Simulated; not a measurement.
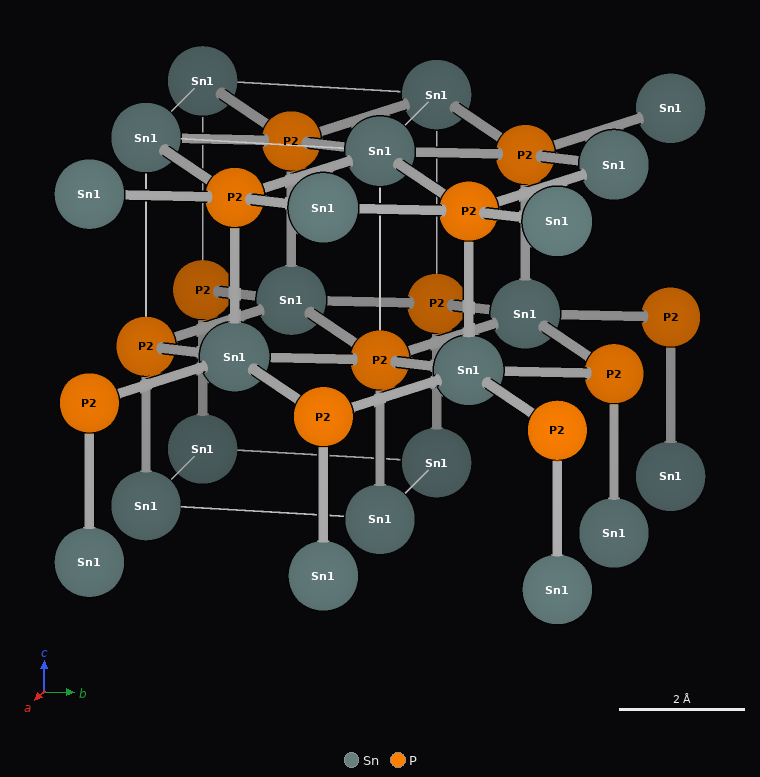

Figure 1. The input geometry (ball-and-stick view of the cell 2 times as large as that of the calculation, set on its symmetry axes, repeated 2 × 2 × 1, seen slightly off an axis; atoms are numbered from 1 in the order of the input). An atom can appear more than once, as a periodic image. Near neighbours in the periodic cell (some may lie outside the picture): Sn has 5 P at 2.64 to 2.76 Å; P has 5 Sn at 2.64 to 2.76 Å.

## Run report: SnP, single-point calculation

The run: single-point calculation of SnP (I4mm, 2 atoms in the cell). Method and program: DFT, PBE, plane waves, PAW, spin-polarised.

The structure derives from an entry of the Crystallography Open Database. Figures and captions count atoms from 1; the log counts them from 0 in places.

Input:
```yaml
crystal:
  lattice:
    - [-1.932694202, 1.932694202, 3.0451007775]
    - [1.932694202, -1.932694202, 3.0451007775]
    - [1.932694202, 1.932694202, -3.0451007775]
  atoms:
    - { symbol: Sn, position: [-0.0023678849, -0.0023678849, 0.0], spin: 3.0 }
    - { symbol: P, position: [0.4303678849, 0.4303678849, 0.0], spin: 1.0 }
basis:
  ecutwfc: 420
  ecutrho_ratio: 4
kpoints:
  mp_grid: { grid: [12, 12, 12] }
hamiltonian:
  xc: pbe
scf:
  occupations: { method: gaussian, width: 0.05 }
output:
  forces: true
  stress: true
  write_density: true
  write_potential: true
  elf: true
  volumetric_format: npy
magnetization:
  spin_polarized: true
```

Run on 2 threads of Arm Neoverse V2, 24 GiB of memory available, shared host.

Launched with:
```bash
dft run input.yaml --threads 2 --pin off --max-ram 2662MiB --backend cpu --events-out ev --progress --plain --runs-dir out
```

The program's output:
```
Engine: dft, aarch64-unknown-linux-gnu
Pseudopotentials: kind: paw
Pseudopotential: Sn, paw, valence charge 14, recommended cutoff 420 eV (normal), Sn.paw
Pseudopotential: P, paw, valence charge 5, recommended cutoff 420 eV (normal), P.paw
Functional definition: PBE
  parameter kappa = 0.804
  parameter beta = 0.06672455060314922
  exchange = pbe_x(kappa = kappa, mu = beta*pi^2/3)
  correlation = pbe_c(beta = beta)
Crystal: 2 atoms, lattice volume = 45.498 Å³
Basis set: ecut = 420 eV, 911 PW (Γ), exchange–correlation on 60×60×60 points (8 copies of the dense FFT grid, shifted against one another)
Bands: 16, of which v1, the nominal top of the filled ones, is band 10 counted from 1 (9 counted from 0)
Symmetry: 8 space group operations
Space group: I4mm (ITA 107), of the structure as read, at distance tolerance 3.6e-5 Å
Magnetic group: BNS 107.227 (UNI 887), of the structure as read, at distance tolerance 3.6e-5 Å
k-points: 163 of 1728 (time reversal used)
Non-local potential: Sn, projectors of the file, l = 0: 2, l = 1: 2, l = 2: 2, l = 3: 2
Non-local potential: P, projectors of the file, l = 0: 2, l = 1: 2, l = 2: 2
PAW form: soft (Blöchl's): semilocal exchange-correlation on the pseudo side does not see the compensation charge
PAW one-centre angular grid: Sn, 590 points (default); XC on 64 Gauss nodes
PAW one-centre angular grid: P, 110 points (default); XC on 64 Gauss nodes
Initial density: superposition of atomic densities (chi_scale 0.1, normalization cell)
Starting moments: Σ|m| = 4 μB on 2 of 2 sites
Initial wavefunctions: pseudopotential atomic-orbital guess
Functional: x = pbe(κ = 0.804, μ = 0.2195149727645171), c = pbe(β = 0.06672455060314922)
SCF iter   1: F=—  HF=-6778.766529 eV  |F-HF|=—  |Δ(HF+E_count)|=         —  Δρ=1.20e-1 (↑1.20e-1 ↓1.20e-1)  dr2=7.61e-1  dr2_m=5.91e0  M=0.286 μB ∫|m|=0.286 μB  β_m=0.30  ethr=3.10e-3  ⟨swp⟩=6.1  Hψ=31218  notcnv=0
preconditioner: auto → Kerker (q_TF=auto, 2.359 Å⁻¹)  [metal: Δε(μ)=0.004 eV  Ē_g=19.465 eV  σ=0.050 eV  W_gap=0.05  n_scr=14 (ndim 8)  ℏωp=24.0 eV  f_vac=0.000  D(μ)=0.59/eV (n_scr^D=0)]
spin=Collinear: Kerker preconditioning applied to the charge; magnetization (m = ρ↑ − ρ↓) channel mixes plain (no charge-response kernel on spin).
SCF iter   2: F=—  HF=-6779.330323 eV  |F-HF|=—  |Δ(HF+E_count)|=   5.64e-1  Δρ=8.51e-2 (↑8.51e-2 ↓8.45e-2)  dr2=3.79e-1  dr2_m=2.94e0  M=0.195 μB ∫|m|=0.195 μB  β_m=0.30  ethr=3.10e-3  ⟨swp⟩=1.7  Hψ=8621  notcnv=0  defer=340
SCF iter   3: F=—  HF=-6779.585788 eV  |F-HF|=—  |Δ(HF+E_count)|=   2.55e-1  Δρ=6.00e-2 (↑5.88e-2 ↓6.00e-2)  dr2=1.36e-2  dr2_m=1.47e0  M=0.137 μB ∫|m|=0.137 μB  β_m=0.30  ethr=2.00e-3  ⟨swp⟩=2.7  Hψ=7506  notcnv=0  defer=447
SCF iter   4: F=—  HF=-6779.758860 eV  |F-HF|=—  |Δ(HF+E_count)|=   1.73e-1  Δρ=4.19e-2 (↑4.19e-2 ↓4.18e-2)  dr2=3.85e-3  dr2_m=7.30e-1  M=0.103 μB ∫|m|=0.103 μB  β_m=0.30  ethr=7.16e-5  ⟨swp⟩=2.6  Hψ=10094  notcnv=0  defer=674
SCF iter   5: F=—  HF=-6779.847392 eV  |F-HF|=—  |Δ(HF+E_count)|=   8.85e-2  Δρ=2.99e-2 (↑2.99e-2 ↓2.91e-2)  dr2=5.47e-4  dr2_m=3.62e-1  M=0.089 μB ∫|m|=0.089 μB  β_m=0.30  ethr=2.03e-5  ⟨swp⟩=2.2  Hψ=7931  notcnv=0  defer=674
SCF iter   6: F=—  HF=-6779.891328 eV  |F-HF|=—  |Δ(HF+E_count)|=   4.39e-2  Δρ=2.09e-2 (↑2.06e-2 ↓2.09e-2)  dr2=1.29e-4  dr2_m=1.80e-1  M=0.076 μB ∫|m|=0.076 μB  β_m=0.30  ethr=2.88e-6  ⟨swp⟩=2.0  Hψ=8161  notcnv=0  defer=674
SCF iter   7: F=—  HF=-6779.913671 eV  |F-HF|=—  |Δ(HF+E_count)|=   2.23e-2  Δρ=1.48e-2 (↑1.46e-2 ↓1.48e-2)  dr2=5.15e-5  dr2_m=9.00e-2  M=0.060 μB ∫|m|=0.060 μB  β_m=0.30  ethr=6.80e-7  ⟨swp⟩=2.0  Hψ=6837  notcnv=0  defer=674
Mixer restart at iter 7: flushing history
spin-set hold released at iteration 7 (site moments contracting): the magnetisation degrees of freedom join the quasi-Newton model from the next iteration; the mixer history was flushed
SCF iter   8: F=—  HF=-6779.925241 eV  |F-HF|=—  |Δ(HF+E_count)|=   1.16e-2  Δρ=1.05e-2 (↑1.03e-2 ↓1.05e-2)  dr2=3.43e-5  dr2_m=4.51e-2  M=0.045 μB ∫|m|=0.045 μB  β_m=0.65  ethr=2.71e-7  ⟨swp⟩=2.5  Hψ=8436  notcnv=0  defer=674
SCF iter   9: F=—  HF=-6779.938097 eV  |F-HF|=—  |Δ(HF+E_count)|=   1.29e-2  Δρ=3.16e-4 (↑2.92e-4 ↓3.16e-4)  dr2=3.09e-6  dr2_m=3.81e-5  M=0.005 μB ∫|m|=0.006 μB  β_m=0.82  ethr=1.80e-7  ⟨swp⟩=3.0  Hψ=8506  notcnv=0  defer=674
SCF iter  10: F=—  HF=-6779.938161 eV  |F-HF|=—  |Δ(HF+E_count)|=   6.38e-5  Δρ=1.15e-4 (↑1.04e-4 ↓1.15e-4)  dr2=9.52e-7  dr2_m=4.86e-6  M=0.002 μB ∫|m|=0.002 μB  β_m=0.91  ethr=1.63e-8  ⟨swp⟩=2.1  Hψ=7711  notcnv=0  defer=674
SCF iter  11: F=—  HF=-6779.938171 eV  |F-HF|=—  |Δ(HF+E_count)|=   1.02e-5  Δρ=1.13e-5 (↑7.97e-6 ↓1.13e-5)  dr2=1.06e-7  dr2_m=2.39e-8  M=0.000 μB ∫|m|=0.000 μB  β_m=0.96  ethr=5.01e-9  ⟨swp⟩=2.5  Hψ=7930  notcnv=0  defer=674
SCF iter  12: F=—  HF=-6779.938171 eV  |F-HF|=—  |Δ(HF+E_count)|=   1.39e-7  Δρ=2.57e-6 (↑2.57e-6 ↓2.54e-6)  dr2=1.67e-8  dr2_m=2.84e-10  M=-0.000 μB ∫|m|=0.000 μB  β_m=0.98  ethr=5.26e-10  ⟨swp⟩=15.8  Hψ=39304  notcnv=0
SCF iter  13: F=—  HF=-6779.938171 eV  |F-HF|=—  |Δ(HF+E_count)|=   7.50e-9  Δρ=1.24e-6 (↑1.24e-6 ↓8.42e-7)  dr2=1.89e-9  dr2_m=1.12e-10  M=-0.000 μB ∫|m|=0.000 μB  β_m=0.99  ethr=8.80e-11  ⟨swp⟩=7.8  Hψ=23382  notcnv=0
SCF iter  14: F=-6779.938171 eV  HF=-6779.938171 eV  |F-HF|=3.64e-11  |Δ(HF+E_count)|=   1.16e-9  Δρ=1.84e-7 (↑1.83e-7 ↓1.84e-7)  dr2=1.45e-11  dr2_m=1.18e-11  M=-0.000 μB ∫|m|=0.000 μB  ethr=9.97e-12  ⟨swp⟩=7.0  Hψ=21374  notcnv=0
SCF 1 converged in 14 iterations: F = -6779.938171 eV  dr2 = 1.45e-11
  greatest PAW one-centre occupation: 0.992 electrons in one spin orbital (limit 2), on the Sn atom at site 0 (counted from 0), in its partial waves of l = 2
```

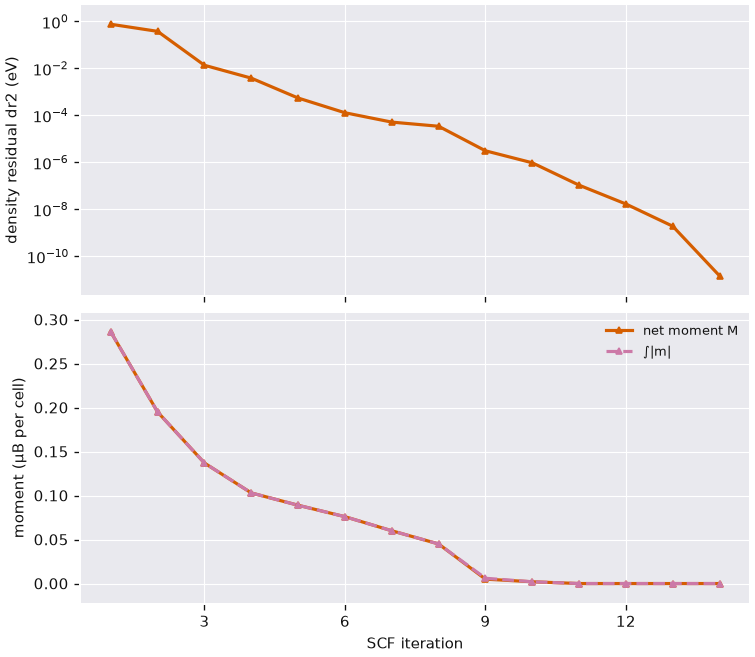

Figure 2. Convergence of the self-consistent field: density residual dr2 and magnetic moment against the SCF iteration. The residual falls at every step. The net moment goes from 0.3 to 0.0 μB per cell, and ∫|m| falls to zero.

```
WARN: the starting moments were not kept: the SCF closed with an absolute magnetisation of 4.5e-6 μB, where they sum to 4 μB in size (2 sites). That is at most 0.1 of that sum. Measured as dr2_m measures the in/out step, that magnetisation stands 2.0e-12 eV from none, at or under the dr2_threshold of 1.0e-7 eV: it is no larger than a step whose dr2_m would equal this threshold. The system may hold no moment; this SCF shows only that its start led to no more than that. To try another start: raise the starting moments (crystal.atoms[].spin, magnetization.per_species, magnetization.initial_magnetization, or on a non-collinear deck that types none of these the spinor_matrix: blocks that start its atoms; where the total moment is fixed, keep their sum and leave initial_magnetization as it is; typed ones take the place of any that the run laid by itself, positive ones on a crystal's lanthanoids without a Hubbard term where scf.initial_density.shell_occupations: [] is typed) or, if the notice of its spin-set hold's release reads "site moments contracting" or "site moments show no strong build", lengthen the hold (scf.mixing.spin_hold: { on: { confirm: 4 } }). Each may lead to a state that holds a moment. A second SCF, from the converged charge density, with the starting moments and any scf.initial_density.shell_occupations laid on it anew, would have followed, and was not run: the deck does not ask for one (magnetization.retry_lost_moments is false, the default). To let it run, set magnetization.retry_lost_moments: true and run the deck again, where that key's refused combinations let it; where memory then withholds it, that run's warning says so.
SCF converged after 14 iterations
Magnetization: -0.0000 μB (9.5000 up, 9.5000 down)
Absolute magnetization: 0.0000 μB (∫|ρ↑−ρ↓|, with the PAW one-centre terms)
Spin contamination: 0.0000 ħ² per cell (⟨S²⟩ above its minimum at these occupations)
Per-site moments (μB) at R_I (Å): [(3.3462893865823834e-7, 1.0871223239827839), (-1.1804489140519953e-6, 1.0871223239827839)]
Free energy (F): -6779.938171 eV
Harris-Foulkes:  -6779.938171 eV  (|F-HF|=3.64e-11)
Internal energy: -6779.937192 eV  (E = F + TS)
E sigma→0 (E₀):  -6779.937682 eV
Entropy (-TS):   -0.000979 eV (-0.489 meV/atom)
Fermi energy:    9.502455 eV
--- Per-component energies (eV) ---
  E_band       = -83.128453
  E_kinetic    = 255.624374
  E_local      = -1007.663561  (includes V_loc(G=0)·N_el)
  E_nonlocal   = 1.783910
  E_hartree    = 593.584541
  E_xc         = -443.419755
  E_vxc        = -156.075849  (∫ρ·V_xc dr)
  E_paw        = -4706.436585  (= ΣΔE_a)
  E_vpaw       = -363.966309  (= ΣTr[D̂ρ^β])
  E_aug_tail   = 0.000003  (compensation charges beyond the density's cutoff)
  E_ewald      = -1473.410119
  E_smearing   = -0.000979  (= −TS)
  E_closure    = -0.000000  (closes the sum)
  Σ components = -6779.938171   (vs F -6779.938171, Δ=0.00e0)
--- Forces (eV/Å), atoms counted from 1 ---
  atom   1  Sn    -0.00000000    -0.00000000     0.00050234
  atom   2  P      0.00000000     0.00000000    -0.00050212
  max |Σ_I F_I| component: 2.17e-7 eV/Å
--- Stress (GPa, compression-positive) ---
        0.007446       0.000000      -0.000000
        0.000000       0.007446       0.000000
       -0.000000      -0.000000      -0.005291
  P = ⅓ Tr σ = 0.0032 GPa (0.032 kbar)
--- Band table (eV; the first three rows and the last of 326) ---
  k-point 0 ↑: bands = ["-12.0621", "-12.0558", "-12.0444", "-12.0355", "-12.0355", "-3.4069", "7.4059", "8.0196", "8.0196", "8.5239", "13.3499", "14.2553", "14.2553", "14.7629", "17.0852", "17.4724"]
  k-point 1 ↑: bands = ["-12.0608", "-12.0521", "-12.0468", "-12.0367", "-12.0339", "-3.2838", "6.2670", "7.7863", "8.3132", "9.3735", "13.1918", "13.8584", "14.0442", "15.1293", "16.0780", "17.3813"]
  k-point 2 ↑: bands = ["-12.0603", "-12.0512", "-12.0424", "-12.0392", "-12.0294", "-2.9174", "5.1332", "7.2322", "7.7806", "10.6933", "12.3591", "13.1651", "13.5787", "15.7349", "16.2818", "18.1665"]
  k-point 162 ↓: bands = ["-12.0951", "-12.0659", "-12.0351", "-12.0063", "-12.0063", "-1.1569", "2.6054", "6.1309", "6.4370", "6.4370", "12.4169", "17.2179", "17.2788", "17.2788", "19.9432", "21.3197"]
```

File rho_z.tsv:
```
# z_ang	rho[e/angstrom^3]	rho_spin[e/angstrom^3]
# format = dft-planar-average/11
# lattice	-1.932694202	1.932694202	3.045100778
# lattice	1.932694202	-1.932694202	3.045100778
# lattice	1.932694202	1.932694202	-3.045100778
# sites	2
# site	50	0.000000000	0.000000000	-0.014420896
# site	15	0.000000000	0.000000000	2.621027162
0.000000	9.558059e-1	-1.193292e-7
0.136395	9.297353e-1	-1.176739e-7
0.272790	8.574743e-1	-1.124478e-7
0.409185	7.542714e-1	-1.027115e-7
0.545580	6.385588e-1	-8.683198e-8
0.681975	5.259827e-1	-6.330064e-8
0.818370	4.263327e-1	-3.215639e-8
0.954765	3.436556e-1	4.172719e-9
1.091161	2.780601e-1	4.152697e-8
1.227556	2.276373e-1	7.578177e-8
1.363951	1.897997e-1	1.043970e-7
1.500346	1.620462e-1	1.267586e-7
1.636741	1.423275e-1	1.434217e-7
1.773136	1.291558e-1	1.551000e-7
1.909531	1.215811e-1	1.621231e-7
2.045926	1.191058e-1	1.644819e-7
2.182321	1.215811e-1	1.621231e-7
2.318716	1.291558e-1	1.551000e-7
2.455111	1.423275e-1	1.434217e-7
2.591506	1.620462e-1	1.267586e-7
2.727901	1.897997e-1	1.043970e-7
2.864296	2.276373e-1	7.578177e-8
3.000691	2.780601e-1	4.152697e-8
3.137087	3.436556e-1	4.172719e-9
3.273482	4.263327e-1	-3.215639e-8
3.409877	5.259827e-1	-6.330064e-8
3.546272	6.385588e-1	-8.683198e-8
3.682667	7.542714e-1	-1.027115e-7
3.819062	8.574743e-1	-1.124478e-7
3.955457	9.297353e-1	-1.176739e-7
```

File v_z.tsv:
```
# z_ang	v_es[eV]	v_tot_up[eV]	v_tot_dn[eV]
# format = dft-planar-average/11
# xc	pbe
# density_cutoff_ev	1680
# datasets	Sn=:simpson_from_first_knot:soft	P=:simpson_from_first_knot:soft
# lattice	-1.932694202	1.932694202	3.045100778
# lattice	1.932694202	-1.932694202	3.045100778
# lattice	1.932694202	1.932694202	-3.045100778
# sites	2
# site	50	0.000000000	0.000000000	-0.014420896
# site	15	0.000000000	0.000000000	2.621027162
0.000000	1.349748e0	-1.210065e1	-1.210065e1
0.136395	1.375209e0	-1.198247e1	-1.198248e1
0.272790	1.473711e0	-1.161388e1	-1.161388e1
0.409185	1.702111e0	-1.096375e1	-1.096375e1
0.545580	2.127637e0	-1.000742e1	-1.000742e1
0.681975	2.798320e0	-8.744914e0	-8.744915e0
0.818370	3.719696e0	-7.208709e0	-7.208710e0
0.954765	4.845788e0	-5.469667e0	-5.469668e0
1.091161	6.087496e0	-3.639043e0	-3.639043e0
1.227556	7.334936e0	-1.851527e0	-1.851527e0
1.363951	8.484306e0	-2.322648e-1	-2.322638e-1
1.500346	9.455650e0	1.123950e0	1.123952e0
1.636741	1.019617e1	2.152125e0	2.152131e0
1.773136	1.068860e1	2.829312e0	2.829321e0
1.909531	1.096377e1	3.198055e0	3.198066e0
2.045926	1.105375e1	3.314865e0	3.314877e0
2.182321	1.096377e1	3.198055e0	3.198066e0
2.318716	1.068860e1	2.829312e0	2.829321e0
2.455111	1.019617e1	2.152125e0	2.152131e0
2.591506	9.455650e0	1.123950e0	1.123952e0
2.727901	8.484306e0	-2.322648e-1	-2.322638e-1
2.864296	7.334936e0	-1.851527e0	-1.851527e0
3.000691	6.087496e0	-3.639043e0	-3.639043e0
3.137087	4.845788e0	-5.469667e0	-5.469668e0
3.273482	3.719696e0	-7.208709e0	-7.208710e0
3.409877	2.798320e0	-8.744914e0	-8.744915e0
3.546272	2.127637e0	-1.000742e1	-1.000742e1
3.682667	1.702111e0	-1.096375e1	-1.096375e1
3.819062	1.473711e0	-1.161388e1	-1.161388e1
3.955457	1.375209e0	-1.198247e1	-1.198248e1
```

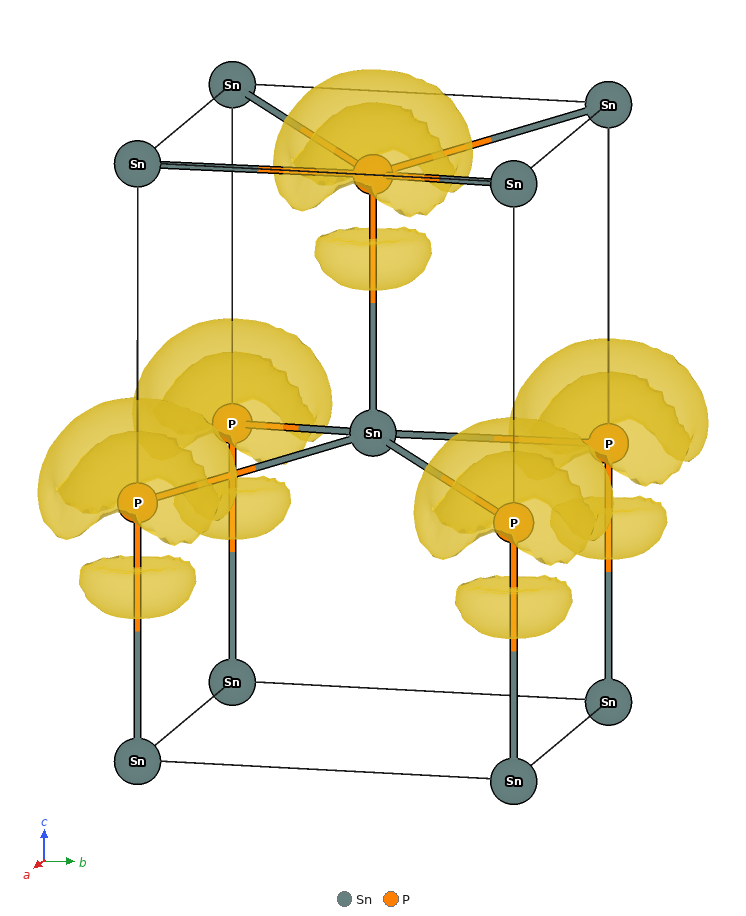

Figure 3. Isosurface of the ELF at 0.8 (yellow), seen at an oblique angle. Core shells and regions of very low density are left out. Sticks mark near contacts. The outline is the cell set on symmetry axes. Profiles from the grid: Sn–P (2.64 Å): the ELF is about 0.65 at the midpoint. Sn–P (2.76 Å): the ELF is about 0.55 at the midpoint. In a PAW calculation such maps are meaningful between the atoms, not at the nuclei.

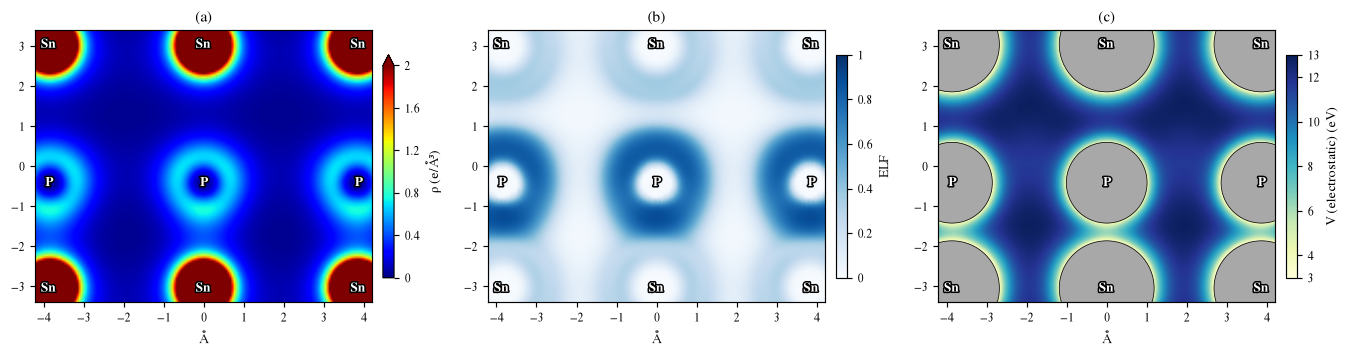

Figure 4. (a) valence charge density (pseudo); (b) electron localisation function; (c) electrostatic potential energy of an electron on the (010) plane of the conventional cell. Grey discs, where drawn, cover atomic cores. Sn–P (2.64 Å): ρ at the midpoint is about 0.42 e/Å³; the ELF is about 0.65 at the midpoint. Away from the nuclei the density in this plane falls to 0.03 e/Å³ at its lowest. Outside the cores the potential energy rises away from the atoms and is highest about 2.2 Å from the nearest atoms; outside the discs it spans about 9 eV, and its zero is arbitrary.

Key numbers:

- outcome: converged
- space group (tolerance 0.01 Å): I4mm (107)
- electrons treated: 19
- free energy: −6779.9382 eV
- Fermi energy: 9.502 eV
- net moment of the cell: 0.00 μB
- integrated absolute moment: 0.00 μB
- pressure: 0.00 GPa
- largest force (length of the vector): 0.001 eV/Å
- wall time: 20 s (CPU time 39 s)
- peak memory: 0.5 GiB

Notes:

Settings chosen away from the usual ones: magnetization = {"spin_polarized": true}. The program warns: some starting moments were not kept.
